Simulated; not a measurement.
**Run report: C₃H₈N₂, molecular dynamics (part 1 of 2)**

The run: molecular dynamics of C₃H₈N₂, SMILES CC(N)C=N. Method and program: RKS revPBE-d3bj/6-31G*.

The geometry comes from this level: PBE0-D4/def2-TZVP. Figures and captions count atoms from 1; the log counts them from 0 in places.

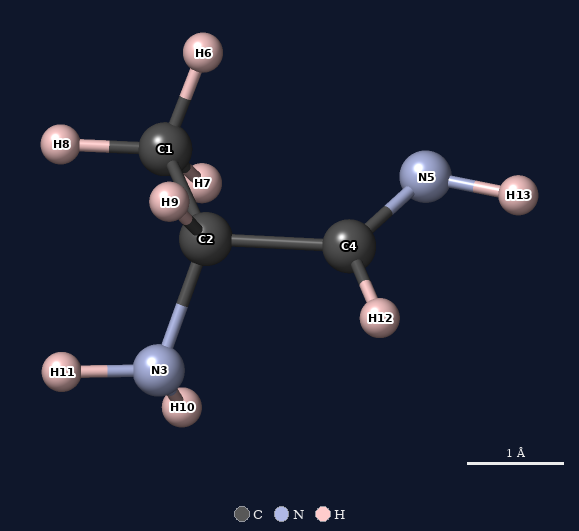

The input geometry (ball-and-stick view, seen at a tilt; atoms are numbered from 1 in the order of the input). Bond lengths as drawn: C–C 1.50 to 1.52 Å, C–H 1.09 to 1.10 Å, C–N 1.26 to 1.46 Å and H–N 1.01 to 1.02 Å.

**Input**
```yaml
crystal:
  periodic: [false, false, false]
  atoms:
    - {symbol: C, position_ang: [-1.272427, -0.224826, -0.451894]}
    - {symbol: C, position_ang: [-0.001072, -0.365352, 0.364907]}
    - {symbol: N, position_ang: [0.958461, -1.347494, -0.127767]}
    - {symbol: C, position_ang: [0.737280, 0.933514, 0.535289]}
    - {symbol: N, position_ang: [0.278453, 2.034235, 0.120006]}
    - {symbol: H, position_ang: [-1.946108, 0.513817, -0.014809]}
    - {symbol: H, position_ang: [-1.039727, 0.108502, -1.466017]}
    - {symbol: H, position_ang: [-1.789979, -1.185481, -0.509271]}
    - {symbol: H, position_ang: [-0.265346, -0.683904, 1.383996]}
    - {symbol: H, position_ang: [1.172442, -1.161061, -1.101280]}
    - {symbol: H, position_ang: [0.561842, -2.277780, -0.087851]}
    - {symbol: H, position_ang: [1.706853, 0.823713, 1.038328]}
    - {symbol: H, position_ang: [0.919630, 2.797418, 0.331165]}
basis:
  gaussian: {orbitals: "6-31G*"}
hamiltonian: {xc: {name: revPBE}, dispersion: d3bj}
md: {timestep: 0.5 fs, n_steps: 20, ensemble: nve, temperature: 700, initial_velocities: maxwell_boltzmann, seed: 640}
```

Hardware: 4 threads of Arm Neoverse V2, 23 GiB of memory available, shared host.

Command:
```bash
dft run in.yaml --threads 4 --pin off --events-out ev --progress --plain --max-ram 10444MiB
```

**The program's output**
```
Functional definition: revPBE
  name "revPBE"
  cite "Zhang & Yang, Phys. Rev. Lett. 80, 890 (1998) doi:10.1103/PhysRevLett.80.890"
  cite "Perdew, Burke & Ernzerhof, Phys. Rev. Lett. 77, 3865 (1996) doi:10.1103/PhysRevLett.77.3865"
  parameter kappa = 1.245
  parameter beta = 0.06672455060314922
  exchange = pbe_x(kappa = kappa, mu = beta*pi^2/3)
  correlation = pbe_c(beta = beta)
1213 factors; their error is unknown
mean field evaluation 1: about -6206.9401 eV, gradient 7.4e1 eV
mean field evaluation 2: about -6188.6152 eV, gradient 1.1e2 eV
mean field evaluation 4: about -6218.6261 eV, gradient 9.6e0 eV
mean field evaluation 8: about -6218.8180 eV, gradient 1.9e-1 eV
mean field evaluation 16: about -6218.7318 eV, gradient 3.6e-4 eV
mean field -6218.73181906 eV, -228.5341791425 hartree, gradient 1.9e-5 eV, S^2 0.000000; 0 other end points of the search recorded, 0 dependent functions left out
the calculation of the forces begins
reference -6218.73184800 eV, -228.5341802062 hartree; 20, 20 occupied and 71, 71 virtual orbitals, 1213 factors
md step     0: t =     0.00 fs  T =   700.0 K  F+E_penalty+E_count = -6219.40755506 eV  E_kin = 0.995302 eV  conserved = -6218.41225307 eV  (29 SCF iters)
these checks for a lower state are left out or cut short: starts, cluster_reference, orbital_swaps, neighbouring_geometries, increment
1213 factors; their error is unknown
mean field -6218.68195425 eV, -228.5323466447 hartree, gradient 1.4e-5 eV, S^2 0.000000; 0 other end points of the search recorded, 0 dependent functions left out
[... from here on the field's lines of each further geometry are left out, up to the last ...]
md step     1: t =     0.50 fs  T =   666.2 K  F+E_penalty+E_count = -6219.35891028 eV  E_kin = 0.947304 eV  conserved = -6218.41160614 eV  (31 SCF iters, 3 dispersion substeps)
md step     2: t =     1.00 fs  T =   594.9 K  F+E_penalty+E_count = -6219.25537073 eV  E_kin = 0.845815 eV  conserved = -6218.40955537 eV  (30 SCF iters, 3 dispersion substeps)
md step     3: t =     1.50 fs  T =   508.2 K  F+E_penalty+E_count = -6219.12956547 eV  E_kin = 0.722651 eV  conserved = -6218.40691403 eV  (31 SCF iters, 3 dispersion substeps)
md step     4: t =     2.00 fs  T =   434.1 K  F+E_penalty+E_count = -6219.02233120 eV  E_kin = 0.617276 eV  conserved = -6218.40505533 eV  (31 SCF iters, 3 dispersion substeps)
md step     5: t =     2.50 fs  T =   391.9 K  F+E_penalty+E_count = -6218.96216543 eV  E_kin = 0.557179 eV  conserved = -6218.40498617 eV  (32 SCF iters, 3 dispersion substeps)
md step     6: t =     3.00 fs  T =   382.7 K  F+E_penalty+E_count = -6218.95054794 eV  E_kin = 0.544087 eV  conserved = -6218.40646056 eV  (32 SCF iters, 3 dispersion substeps)
md step     7: t =     3.50 fs  T =   391.7 K  F+E_penalty+E_count = -6218.96527463 eV  E_kin = 0.556993 eV  conserved = -6218.40828167 eV  (32 SCF iters, 3 dispersion substeps)
md step     8: t =     4.00 fs  T =   399.7 K  F+E_penalty+E_count = -6218.97768546 eV  E_kin = 0.568261 eV  conserved = -6218.40942414 eV  (31 SCF iters, 3 dispersion substeps)
md step     9: t =     4.50 fs  T =   392.9 K  F+E_penalty+E_count = -6218.96825607 eV  E_kin = 0.558618 eV  conserved = -6218.40963791 eV  (32 SCF iters, 3 dispersion substeps)
md step    10: t =     5.00 fs  T =   367.2 K  F+E_penalty+E_count = -6218.93138266 eV  E_kin = 0.522169 eV  conserved = -6218.40921377 eV  (32 SCF iters, 3 dispersion substeps)
md step    11: t =     5.50 fs  T =   325.9 K  F+E_penalty+E_count = -6218.87189012 eV  E_kin = 0.463369 eV  conserved = -6218.40852102 eV  (32 SCF iters, 3 dispersion substeps)
md step    12: t =     6.00 fs  T =   275.7 K  F+E_penalty+E_count = -6218.79975334 eV  E_kin = 0.391992 eV  conserved = -6218.40776142 eV  (32 SCF iters, 3 dispersion substeps)
md step    13: t =     6.50 fs  T =   225.0 K  F+E_penalty+E_count = -6218.72685691 eV  E_kin = 0.319881 eV  conserved = -6218.40697590 eV  (32 SCF iters, 3 dispersion substeps)
md step    14: t =     7.00 fs  T =   182.7 K  F+E_penalty+E_count = -6218.66595342 eV  E_kin = 0.259775 eV  conserved = -6218.40617855 eV  (32 SCF iters, 3 dispersion substeps)
md step    15: t =     7.50 fs  T =   157.9 K  F+E_penalty+E_count = -6218.62999366 eV  E_kin = 0.224506 eV  conserved = -6218.40548786 eV  (32 SCF iters, 3 dispersion substeps)
md step    16: t =     8.00 fs  T =   158.2 K  F+E_penalty+E_count = -6218.63001106 eV  E_kin = 0.224868 eV  conserved = -6218.40514348 eV  (32 SCF iters, 3 dispersion substeps)
md step    17: t =     8.50 fs  T =   187.1 K  F+E_penalty+E_count = -6218.67138162 eV  E_kin = 0.265999 eV  conserved = -6218.40538235 eV  (32 SCF iters, 3 dispersion substeps)
md step    18: t =     9.00 fs  T =   242.0 K  F+E_penalty+E_count = -6218.75030187 eV  E_kin = 0.344035 eV  conserved = -6218.40626651 eV  (48 SCF iters, 3 dispersion substeps)
md step    19: t =     9.50 fs  T =   313.2 K  F+E_penalty+E_count = -6218.85297082 eV  E_kin = 0.445359 eV  conserved = -6218.40761140 eV  (32 SCF iters, 3 dispersion substeps)
the calculation of the forces begins
reference -6218.27551004 eV, -228.5174100956 hartree; 20, 20 occupied and 71, 71 virtual orbitals, 1213 factors
1213 factors; their error is unknown
mean field evaluation 192: about -6218.2755 eV, gradient 1.5e-5 eV
mean field -6218.27548232 eV, -228.5174090768 hartree, gradient 1.5e-5 eV, S^2 0.000000; 1 other end points of the search recorded, 0 dependent functions left out
the calculation of the forces begins
reference -6218.27551004 eV, -228.5174100956 hartree; 20, 20 occupied and 71, 71 virtual orbitals, 1213 factors
md step    20: t =    10.00 fs  T =   386.5 K  F+E_penalty+E_count = -6218.95854693 eV  E_kin = 0.549492 eV  conserved = -6218.40905484 eV  (49 SCF iters, 3 dispersion substeps)
```

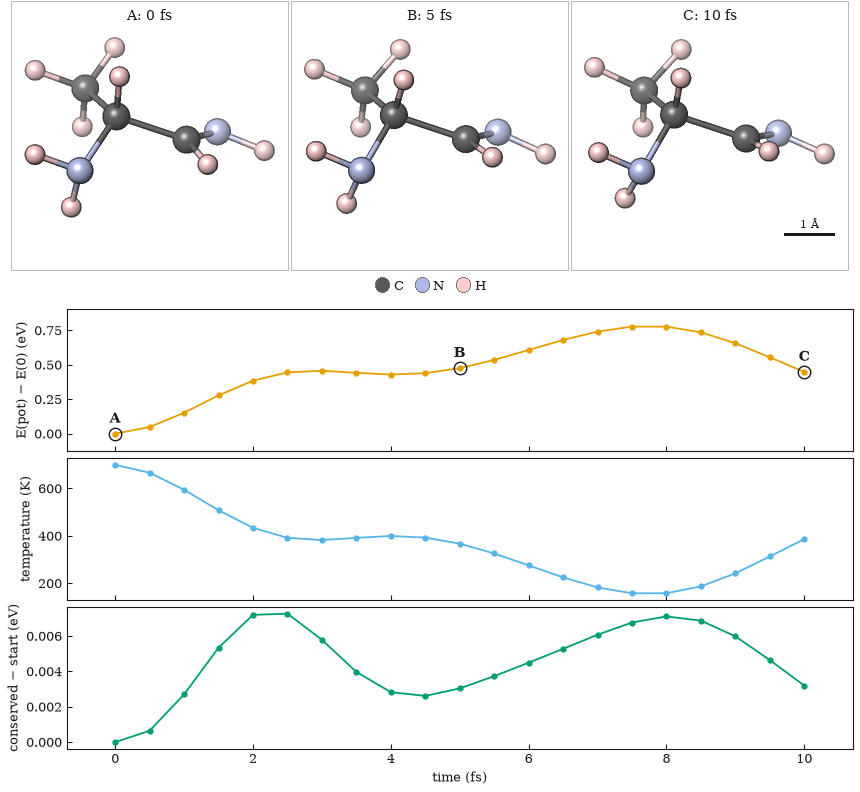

Frames of the molecular dynamics (ball-and-stick, seen at a tilt) above the curves, on which the letters mark them. The trajectory kept here has 21 frames over 10 fs. The temperature starts at 700 K, ranges from 158 to 700 K and averages 256 K over the second half. The potential energy ends 0.449 eV above its first value. The conserved quantity stays within 0.0073 eV. After an unweighted best fit of the last frame on the first, the root-mean-square displacement is 0.13 Å, and H12 has moved furthest (0.26 Å).

```
Total energy: -6218.95857466 eV, -228.5425122571 hartree
Atom 0 at    -1.228355    -0.260608    -0.458936 Å, force    -2.880809     1.213115     1.725279 eV/Å
Atom 1 at    -0.028469    -0.416582     0.388343 Å, force     1.098284     1.899178     0.663235 eV/Å
Atom 2 at     0.952194    -1.297277    -0.154400 Å, force     1.155151    -1.537538    -0.233127 eV/Å
Atom 3 at     0.723554     0.919460     0.553719 Å, force    -2.205549     1.342164    -0.475868 eV/Å
Atom 4 at     0.298808     2.065808     0.089321 Å, force     0.344585    -1.655621    -0.177639 eV/Å
Atom 5 at    -1.816613     0.567398     0.099513 Å, force     0.158388    -0.993499    -1.149378 eV/Å
Atom 6 at    -1.021231     0.111876    -1.453778 Å, force     0.307479     0.200297    -0.532497 eV/Å
Atom 7 at    -1.872289    -1.163948    -0.514019 Å, force     0.225120     0.102746    -0.000075 eV/Å
Atom 8 at    -0.183648    -0.710964     1.450529 Å, force    -0.546712    -0.180881    -0.254898 eV/Å
Atom 9 at     0.900126    -1.176712    -1.163672 Å, force     0.341714     0.128772    -0.526421 eV/Å
Atom 10 at     0.554134    -2.222915    -0.022907 Å, force     0.174254    -0.796343     0.024137 eV/Å
Atom 11 at     1.527686     0.823689     1.238657 Å, force     1.656831    -0.154948     0.658205 eV/Å
Atom 12 at     1.000540     2.774535     0.321466 Å, force     0.171263     0.432557     0.279048 eV/Å
Dipole moment:     0.003774    -0.262530     0.073844 e Å
```

**Trajectory as extended XYZ (Å, eV, eV/Å), 21 frames, from step=0 to step=20**
```
13
Properties=species:S:1:pos:R:3:forces:R:3 step=0 time_fs=0.0 energy=-6219.40755 temperature=700.0
C    -1.2724   -0.2248   -0.4519   -0.1968   0.0192  -0.0636
C    -0.0011   -0.3654    0.3649   -0.0999  -0.0181   0.0247
N     0.9585   -1.3475   -0.1278    0.6959  -0.0555   0.4208
C     0.7373    0.9335    0.5353    0.5796  -0.6906   0.4464
N     0.2785    2.0342    0.1200   -1.0638   0.9452  -0.7102
H    -1.9461    0.5138   -0.0148   -0.2565   0.2585   0.1336
H    -1.0397    0.1085   -1.4660    0.0761   0.1132  -0.3411
H    -1.7900   -1.1855   -0.5093   -0.1968  -0.3339  -0.0319
H    -0.2653   -0.6839    1.3840   -0.0864  -0.1375   0.3364
H     1.1724   -1.1611   -1.1013    0.0472   0.1088  -0.5308
H     0.5618   -2.2778   -0.0879   -0.2733  -0.4994  -0.0212
H     1.7069    0.8237    1.0383    0.3701  -0.1405   0.1978
H     0.9196    2.7974    0.3312    0.4045   0.4307   0.1390
13
Properties=species:S:1:pos:R:3:forces:R:3 step=1 time_fs=0.5 energy=-6219.35891 temperature=666.2
C    -1.2688   -0.2260   -0.4507    0.4124  -0.4035  -0.7348
C    -0.0051   -0.3706    0.3650    0.2524   0.3134  -0.1248
N     0.9564   -1.3427   -0.1285    0.8753   0.0911   0.5163
C     0.7349    0.9325    0.5340    0.9675  -0.6900   0.7533
N     0.2794    2.0343    0.1195   -0.7144   1.3650  -0.6865
H    -1.9127    0.4953   -0.0125   -0.9723   1.0134   0.5203
H    -1.0428    0.1083   -1.4768    0.0631   0.0357  -0.0096
H    -1.7901   -1.1766   -0.5109   -0.3088  -0.5567  -0.0311
H    -0.2460   -0.6781    1.3853   -0.2511  -0.2427   0.5225
H     1.1566   -1.1659   -1.1018    0.1052   0.1882  -0.7316
H     0.5600   -2.2627   -0.0838   -0.4010  -0.9414   0.0240
H     1.7101    0.8304    1.0627   -0.0535  -0.1611  -0.0741
H     0.9333    2.8063    0.3290    0.0253  -0.0114   0.0561
13
Properties=species:S:1:pos:R:3:forces:R:3 step=2 time_fs=1.0 energy=-6219.25537 temperature=594.9
C    -1.2650   -0.2273   -0.4496    0.9840  -0.8888  -1.4186
C    -0.0090   -0.3758    0.3652    0.5842   0.6171  -0.2245
N     0.9544   -1.3380   -0.1292    1.0465   0.1659   0.5333
C     0.7327    0.9314    0.5329    1.2925  -0.6469   1.0330
N     0.2802    2.0346    0.1188   -0.3784   1.7098  -0.6590
H    -1.8816    0.4792   -0.0089   -1.6790   1.7816   0.9308
H    -1.0458    0.1083   -1.4875    0.0538  -0.0338   0.3066
H    -1.7910   -1.1691   -0.5127   -0.4027  -0.7328  -0.0277
H    -0.2273   -0.6729    1.3879   -0.3966  -0.3288   0.6606
H     1.1411   -1.1704   -1.1041    0.1388   0.2450  -0.8487
H     0.5573   -2.2499   -0.0796   -0.4912  -1.2910   0.0637
H     1.7131    0.8367    1.0868   -0.4289  -0.1872  -0.3349
H     0.9470    2.8151    0.3270   -0.3231  -0.4100  -0.0146
13
Properties=species:S:1:pos:R:3:forces:R:3 step=3 time_fs=1.5 energy=-6219.12957 temperature=508.2
C    -1.2611   -0.2288   -0.4489    1.3839  -1.3207  -2.0104
C    -0.0129   -0.3809    0.3652    0.8872   0.8864  -0.2516
N     0.9526   -1.3332   -0.1297    1.1877   0.1185   0.4595
C     0.7308    0.9302    0.5320    1.5333  -0.5614   1.2693
N     0.2810    2.0352    0.1180   -0.0789   1.9483  -0.6320
H    -1.8545    0.4674   -0.0031   -2.2545   2.4222   1.2795
H    -1.0486    0.1081   -1.4976    0.0519  -0.0891   0.5844
H    -1.7929   -1.1633   -0.5145   -0.4677  -0.8444  -0.0195
H    -0.2096   -0.6685    1.3920   -0.5190  -0.3900   0.7287
H     1.1259   -1.1742   -1.1084    0.1472   0.2763  -0.8625
H     0.5533   -2.2402   -0.0753   -0.5202  -1.4927   0.0907
H     1.7152    0.8425    1.1102   -0.7358  -0.2177  -0.5689
H     0.9600    2.8229    0.3249   -0.6151  -0.7357  -0.0671
13
Properties=species:S:1:pos:R:3:forces:R:3 step=4 time_fs=2.0 energy=-6219.02233 temperature=434.1
C    -1.2569   -0.2305   -0.4485    1.4800  -1.5567  -2.3926
C    -0.0165   -0.3858    0.3653    1.1565   1.1186  -0.1926
N     0.9510   -1.3284   -0.1302    1.2809  -0.0813   0.2981
C     0.7292    0.9288    0.5314    1.6819  -0.4368   1.4531
N     0.2817    2.0362    0.1171    0.1723   2.0677  -0.6068
H    -1.8328    0.4614    0.0057   -2.5734   2.7777   1.4618
H    -1.0513    0.1077   -1.5062    0.0595  -0.1270   0.8077
H    -1.7959   -1.1595   -0.5164   -0.4954  -0.8807  -0.0055
H    -0.1931   -0.6650    1.3979   -0.6178  -0.4241   0.7139
H     1.1110   -1.1774   -1.1147    0.1339   0.2828  -0.7699
H     0.5481   -2.2341   -0.0708   -0.4737  -1.5145   0.0993
H     1.7155    0.8478    1.1322   -0.9666  -0.2505  -0.7671
H     0.9715    2.8290    0.3227   -0.8382  -0.9752  -0.0994
13
Properties=species:S:1:pos:R:3:forces:R:3 step=5 time_fs=2.5 energy=-6218.96216 temperature=391.9
C    -1.2524   -0.2326   -0.4486    1.2041  -1.5003  -2.4809
C    -0.0200   -0.3905    0.3652    1.3898   1.3155  -0.0468
N     0.9497   -1.3236   -0.1307    1.3186  -0.4313   0.0662
C     0.7279    0.9274    0.5310    1.7394  -0.2792   1.5813
N     0.2825    2.0375    0.1161    0.3700   2.0672  -0.5838
H    -1.8172    0.4620    0.0181   -2.5671   2.7465   1.4007
H    -1.0538    0.1071   -1.5129    0.0771  -0.1465   0.9673
H    -1.8000   -1.1578   -0.5183   -0.4818  -0.8403   0.0148
H    -0.1780   -0.6625    1.4055   -0.6950  -0.4323   0.6155
H     1.0965   -1.1799   -1.1229    0.1061   0.2688  -0.5846
H     0.5418   -2.2315   -0.0661   -0.3523  -1.3598   0.0868
H     1.7135    0.8525    1.1524   -1.1208  -0.2831  -0.9249
H     0.9809    2.8327    0.3202   -0.9881  -1.1251  -0.1115
```

The run behind this (13 atoms in its input) needed 18 s (wall time) on 4 threads of Arm Neoverse V2. The machine was shared, so the time is rough. The program was a development build.
